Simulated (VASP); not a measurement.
# Density of states of Zr₂Ir

Zr₂Ir (space group I4/mcm, No. 140), a = 6.414 Å and c = 5.619 Å. Calculated in VASP with the LDA functional (8 × 8 × 8 k-points). The cell was relaxed with LDA. Zero is the Fermi level.

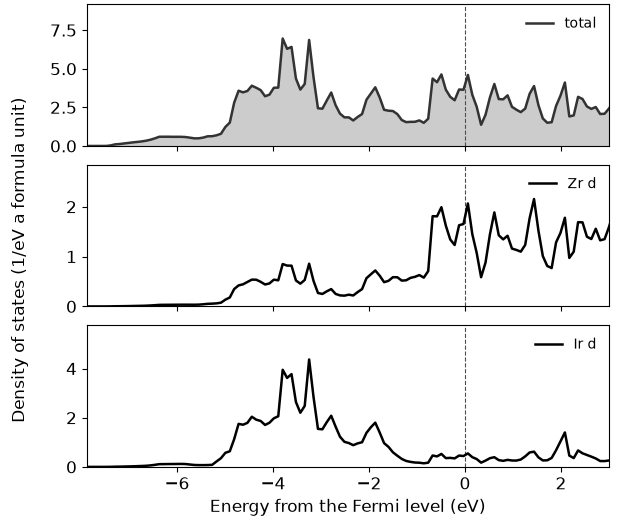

At the Fermi level there are 3.8 states per eV and formula unit. By $\gamma = \pi^2 k_B^2 N(E_F)/3$ this means an electronic heat capacity of 9.1 mJ/(mol K²) times the temperature, before electron–phonon coupling raises it. From about −7.4 eV up to zero the filled states follow one another without a break and hold 17 electrons a formula unit; taken together they are mainly Ir d (about 40 %). The uppermost eV alone is mainly Zr d (about 45 %). The run's other 16 electrons a formula unit lie deeper. The curves by orbital and the shares of the total count only what lies inside spheres round the atoms; the rest lies between them. Spin–orbit coupling is left out; with Ir in the crystal it would split and shift some of these bands.

Run time: 53 s on 4 MPI ranks of AMD EPYC 7R43 (Zen 3), shared host (VASP, SCF and DOS, LDA, Zr2Ir, 6 atoms, k-mesh 8×8×8, cutoff 400 eV).
